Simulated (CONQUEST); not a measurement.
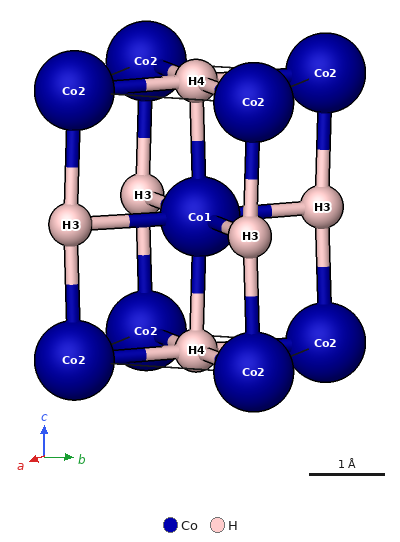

Figure 1. The structure as given in the input (ball-and-stick view of the cell of the calculation, seen slightly off an axis; atoms are numbered from 1 in the order of the input).

## Run report: CoH, single-point calculation

- system: CoH (4 atoms in the cell)
- method: Kohn-Sham DFT of a periodic cell, PBE, PseudoDojo NC PBE, spin-polarised (CONQUEST 1.3)

The structure derives from a Materials Project entry. It belongs to a series of runs on one base structure; here: atoms moved at random by about 0.05 A.

Log:
```
Simulation cell dimensions:     4.9253 a0 x     4.9253 a0 x     6.9654 a0

      Atomic coordinates (a0)
         Atom         X         Y         Z  Species
            1    2.3960    2.5189    3.4945        1
            2    4.8586    0.0562    0.0118        1
            3    0.0509    4.9208    3.5317        2
            4    2.5135    2.4581    0.0490        2

         Monkhorst-Pack mesh:   6 x   6 x   4 gamma-centred
        This calculation includes non-local pseudopotentials,
         with a maximum core radius of      6.78385676

    Job title: CoH
    Job to be run: static calculation

    Ground state search:
      Support functions represented with PAO basis
      1:1 PAO to SF mapping
      Spin-polarised electrons; population difference free
      Solving for the K matrix using diagonalisation
      Using Fermi-Dirac smearing

    Integration grid size:     32 x   32 x   40

    Integration grid spacing:  0.154 a0 x 0.154 a0 x 0.174 a0

    Number of species:  2
    --------------------------------------------------------
    |   #  mass (au)  Charge (e)  SF Rad (a0)  NSF  Label  |
    --------------------------------------------------------
    |   1     58.930      17.000        6.965   19  Co     |
    |   2      1.010       1.000        6.965    5  H      |
    --------------------------------------------------------
          SCF tolerance:                 0.00000100
          SCF iterations:               100

    The functional used will be GGA PBE96

           radial cut-off to be used is taken to be max PAO cut-off radius for this species:    6.783857

           greatest ang. mom. for making density from PAOs:  2

           radial cut-off to be used is taken to be max PAO cut-off radius for this species:    6.727264

           greatest ang. mom. for making density from PAOs:  1
    Minimum blocs/proc is      640. Maximum blocs/proc is      640
    set_atom_dens: In set_atomic_density, electrons (spin=1):      20.000000000000
    set_atom_dens: In set_atomic_density, electrons (spin=2):      16.000000000000
 matrix_size & matrix_size_padH =           48          48

    Screened ion int: energy:    -241.401353523559 Ha

    new_SC_potl: Starting.  Tolerance:  0.10000E-05

    PulayMixSC: Starting Pulay mixing, A_up =  0.300 A_dn =  0.300
    PulayMixSC: Spin populations are to be relaxed.
          Harris-Foulkes Energy            :      -307.207530555646940 Ha
          GroundState Energy (E-(1/2)TS)   :      -307.207923663039253 Ha
          Free Energy (E-TS)               :      -307.208316770431566 Ha
          DFT Total Energy                 :      -307.211741065854426 Ha
          Total number of electrons        :        36.000000000000057
          Number of electrons spin up      :        20.000000000000004
          Number of electrons spin down    :        16.000000000000050
          Spin polarisation (NeUP - NeDN)  :         3.999999999999954
    PulayMixSC: Pulay iteration     1 residual:              0.66111E-02
          Harris-Foulkes Energy            :      -307.209865438218173 Ha
          GroundState Energy (E-(1/2)TS)   :      -307.210255846508915 Ha
          Free Energy (E-TS)               :      -307.210646254799599 Ha
          DFT Total Energy                 :      -307.212667742456290 Ha
          Total number of electrons        :        36.000003047109672
          Number of electrons spin up      :        19.816095425805393
          Number of electrons spin down    :        16.183907621304279
          Spin polarisation (NeUP - NeDN)  :         3.632187804501115
    PulayMixSC: Pulay iteration     2 residual:              0.47653E-02
          Harris-Foulkes Energy            :      -307.213494705202379 Ha
          GroundState Energy (E-(1/2)TS)   :      -307.213934806882321 Ha
          Free Energy (E-TS)               :      -307.214374908562263 Ha
          DFT Total Energy                 :      -307.213409228197747 Ha
          Total number of electrons        :        36.000011598738567
          Number of electrons spin up      :        19.329039678182216
          Number of electrons spin down    :        16.670971920556347
          Spin polarisation (NeUP - NeDN)  :         2.658067757625869
    PulayMixSC: Pulay iteration     3 residual:              0.57609E-03
          Harris-Foulkes Energy            :      -307.213478708214780 Ha
          GroundState Energy (E-(1/2)TS)   :      -307.213916863731981 Ha
          Free Energy (E-TS)               :      -307.214355019249126 Ha
          DFT Total Energy                 :      -307.213473908444826 Ha
          Total number of electrons        :        36.000011392841415
          Number of electrons spin up      :        19.282343164353019
          Number of electrons spin down    :        16.717668228488396
          Spin polarisation (NeUP - NeDN)  :         2.564674935864623
    PulayMixSC: Pulay iteration     4 residual:              0.29843E-03
          Harris-Foulkes Energy            :      -307.213514902850306 Ha
          GroundState Energy (E-(1/2)TS)   :      -307.213945429182786 Ha
          Free Energy (E-TS)               :      -307.214375955515266 Ha
          DFT Total Energy                 :      -307.213518125094936 Ha
          Total number of electrons        :        36.000011015902309
          Number of electrons spin up      :        19.253699132240865
          Number of electrons spin down    :        16.746311883661445
          Spin polarisation (NeUP - NeDN)  :         2.507387248579420
    PulayMixSC: Pulay iteration     5 residual:              0.13845E-03
          Harris-Foulkes Energy            :      -307.213528495949788 Ha
          GroundState Energy (E-(1/2)TS)   :      -307.213955790783416 Ha
          Free Energy (E-TS)               :      -307.214383085617044 Ha
          DFT Total Energy                 :      -307.213526373151524 Ha
          Total number of electrons        :        36.000011049449832
          Number of electrons spin up      :        19.239303589683285
          Number of electrons spin down    :        16.760707459766547
          Spin polarisation (NeUP - NeDN)  :         2.478596129916738
    PulayMixSC: Pulay iteration     6 residual:              0.78395E-04
          Harris-Foulkes Energy            :      -307.213530861311312 Ha
          GroundState Energy (E-(1/2)TS)   :      -307.213956909925912 Ha
          Free Energy (E-TS)               :      -307.214382958540455 Ha
          DFT Total Energy                 :      -307.213531032271760 Ha
          Total number of electrons        :        36.000009515072669
          Number of electrons spin up      :        19.233995283732355
          Number of electrons spin down    :        16.766014231340314
          Spin polarisation (NeUP - NeDN)  :         2.467981052392041
    PulayMixSC: Pulay iteration     7 residual:              0.19210E-04
          Harris-Foulkes Energy            :      -307.213530979995198 Ha
          GroundState Energy (E-(1/2)TS)   :      -307.213957084759329 Ha
          Free Energy (E-TS)               :      -307.214383189523403 Ha
          DFT Total Energy                 :      -307.213531009980159 Ha
          Total number of electrons        :        36.000009964018830
          Number of electrons spin up      :        19.233451423861595
          Number of electrons spin down    :        16.766558540157238
          Spin polarisation (NeUP - NeDN)  :         2.466892883704357
    PulayMixSC: Pulay iteration     8 residual:              0.95272E-05
          Harris-Foulkes Energy            :      -307.213530650963548 Ha
          GroundState Energy (E-(1/2)TS)   :      -307.213957013260710 Ha
          Free Energy (E-TS)               :      -307.214383375557873 Ha
          DFT Total Energy                 :      -307.213530620789584 Ha
          Total number of electrons        :        36.000010384509864
          Number of electrons spin up      :        19.235580688218104
          Number of electrons spin down    :        16.764429696291764
          Spin polarisation (NeUP - NeDN)  :         2.471150991926340
    PulayMixSC: Pulay iteration     9 residual:              0.78381E-05
          Harris-Foulkes Energy            :      -307.213530682450141 Ha
          GroundState Energy (E-(1/2)TS)   :      -307.213957021750787 Ha
          Free Energy (E-TS)               :      -307.214383361051432 Ha
          DFT Total Energy                 :      -307.213530670595674 Ha
          Total number of electrons        :        36.000010629853406
          Number of electrons spin up      :        19.235072395080199
          Number of electrons spin down    :        16.764938234773204
          Spin polarisation (NeUP - NeDN)  :         2.470134160306994
    PulayMixSC: Pulay iteration    10 residual:              0.35918E-05
          Harris-Foulkes Energy            :      -307.213530811529836 Ha
          GroundState Energy (E-(1/2)TS)   :      -307.213957120267253 Ha
          Free Energy (E-TS)               :      -307.214383429004613 Ha
          DFT Total Energy                 :      -307.213530760324147 Ha
          Total number of electrons        :        36.000010650549477
          Number of electrons spin up      :        19.234686201686085
          Number of electrons spin down    :        16.765324448863392
          Spin polarisation (NeUP - NeDN)  :         2.469361752822692
    PulayMixSC: Pulay iteration    11 residual:              0.35072E-05
          Harris-Foulkes Energy            :      -307.213530602451954 Ha
          GroundState Energy (E-(1/2)TS)   :      -307.213956917952203 Ha
          Free Energy (E-TS)               :      -307.214383233452452 Ha
          DFT Total Energy                 :      -307.213530601826051 Ha
          Total number of electrons        :        36.000010710907759
          Number of electrons spin up      :        19.234662474970627
          Number of electrons spin down    :        16.765348235937129
          Spin polarisation (NeUP - NeDN)  :         2.469314239033498
    PulayMixSC: Pulay iteration    12 residual:              0.14511E-05
          Harris-Foulkes Energy            :      -307.213530607146765 Ha
          GroundState Energy (E-(1/2)TS)   :      -307.213956929545304 Ha
          Free Energy (E-TS)               :      -307.214383251943843 Ha
          DFT Total Energy                 :      -307.213530607133976 Ha
          Total number of electrons        :        36.000010289434968
          Number of electrons spin up      :        19.234503862001297
          Number of electrons spin down    :        16.765506427433671
          Spin polarisation (NeUP - NeDN)  :         2.468997434567626
    PulayMixSC: Pulay iteration    13 residual:              0.15806E-06
    PulayMixSC: Reached SCF tolerance of  0.15806E-06 after     13 iterations
      | Number of electrons (u/d)=        19.234504       16.765506
      |* band energy as 2Tr[K.H] =       -51.835459998743161 Ha
      |  screened ion-ion energy =      -241.401353523558726 Ha
      |  Ha correction           =        -0.208258240878078 Ha
      |  XC correction           =       -13.768459392163900 Ha
      | GS Energy as E-(1/2)TS   =      -307.213956929545304 Ha
      | Free Energy as E-TS      =      -307.214383251943843 Ha
      |* Harris-Foulkes energy   =      -307.213530607146765 Ha
      |* DFT total energy        =      -307.213530607133976 Ha
      |  estimated accuracy      =        -0.000000000012790 Ha

    force: Forces on atoms (Ha/a0)
    force:  Atom   X              Y              Z
    force:     1   0.0026067023  -0.0015943304   0.0007447361
    force:     2   0.0026067052  -0.0015943319   0.0007447411
    force:     3  -0.0024049986   0.0013048742  -0.0007833894
    force:     4  -0.0024050007   0.0013048752  -0.0007833882

    force: Maximum force :        0.00260671(Ha/a0) on atom         2 in x direction
    force: Force Residual:        0.00299932 Ha/a0
    force: Total stress:         -5.85440685     0.71783478     0.02902203 GPa
                             0.71783478    -5.90097731    -0.01722382
                             0.02902203    -0.01722382    -8.08408448
    force: Average pressure:      6.61315622 GPa

    force: Finished force
    get_E_and_F: Change in energy during last step of electronic optimisation: -0.46948E-08

    BIBLIOGRAPHY: Please consider citing the following references in the conquest.bib file

    CONQUEST:         Bowler2002pt, Miyazaki2004, Nakata2020
    Basis:            Bowler2019
    DM:               Bowler:2006xr
    Pseudopotentials: Hamann2013, Bowler2019
    XC functional:    Perdew1996
```

File coords.dat:
```
    4.9252715183     0.0000000000     0.0000000000
    0.0000000000     4.9252715183     0.0000000000
    0.0000000000     0.0000000000     6.9653857801
4
  0.4864715000   0.5114145000   0.5016955000 1 T T T
  0.9864715000   0.0114145000   0.0016955000 1 T T T
  0.0103345000   0.9990825000   0.5070325000 2 T T T
  0.5103345000   0.4990825000   0.0070325000 2 T T T
```

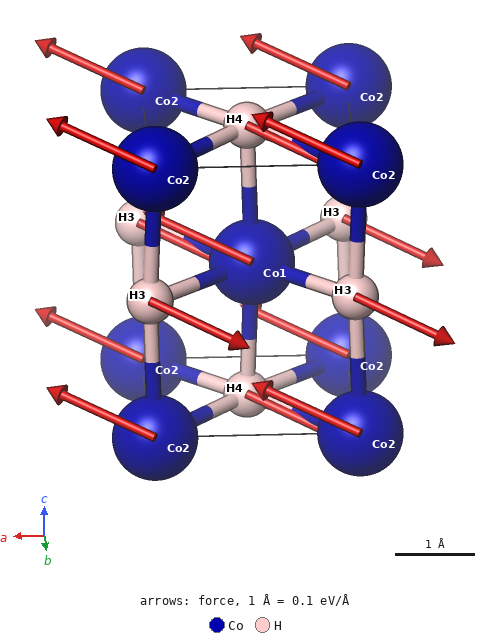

Figure 2. Forces on the atoms as red arrows (ball-and-stick view of the cell of the calculation, seen at an oblique angle; atoms are numbered from 1 in the order of the input). The largest act on Co1, Co2 (0.16 eV/Å); H3, H4 (0.15 eV/Å). The geometry is not a stationary point of this energy.

This output came from the following input.

Input file:
```
IO.Title CoH
IO.Coordinates coords.dat
IO.FractionalAtomicCoords T
IO.Iprint 2
IO.Iprint_init 1
General.NumberOfSpecies 2
General.PseudopotentialType hamann
AtomMove.TypeOfRun static
AtomMove.FullStress T
Grid.GridCutoff 150
DM.SolutionMethod diagon
Diag.MPMesh T
Diag.GammaCentred T
Diag.MPMeshX 6
Diag.MPMeshY 6
Diag.MPMeshZ 4
Diag.kT 0.00183747
minE.SCTolerance 1e-6
SC.MaxIters 100
IO.AtomChargeOutput T
Spin.SpinPolarised T
Spin.FixSpin F
SC.LinearMixingFactor 0.3
SC.MaxPulay 8
%block ChemicalSpeciesLabel
1 58.930 Co
2 1.010 H
%endblock
%block Co
Atom.SpinNeUp 9.5000
Atom.SpinNeDn 7.5000
%endblock
%block H
Atom.SpinNeUp 0.5000
Atom.SpinNeDn 0.5000
%endblock
```

Command:
```bash
Conquest
```

Summary:

- outcome: converged
- space group (tolerance 0.01 Å): Cm (8)
- electrons treated: 36
- free energy: −8359.7292 eV
- Fermi energy: −7.291 eV
- gap on the k-point mesh: none (metallic)
- net moment of the cell: 2.47 μB
- pressure: 6.61 GPa
- largest force (length of the vector): 0.162 eV/Å
- hardware: 1 thread of Intel Xeon @ 2.50GHz (Skylake/Cascade Lake), 16 GiB of memory available, shared host
- wall time: 4.4 min
- peak memory: 0.82 GiB

Notes:

The cell is under a pressure of 6.6 GPa at this level, so it is not at its equilibrium volume.
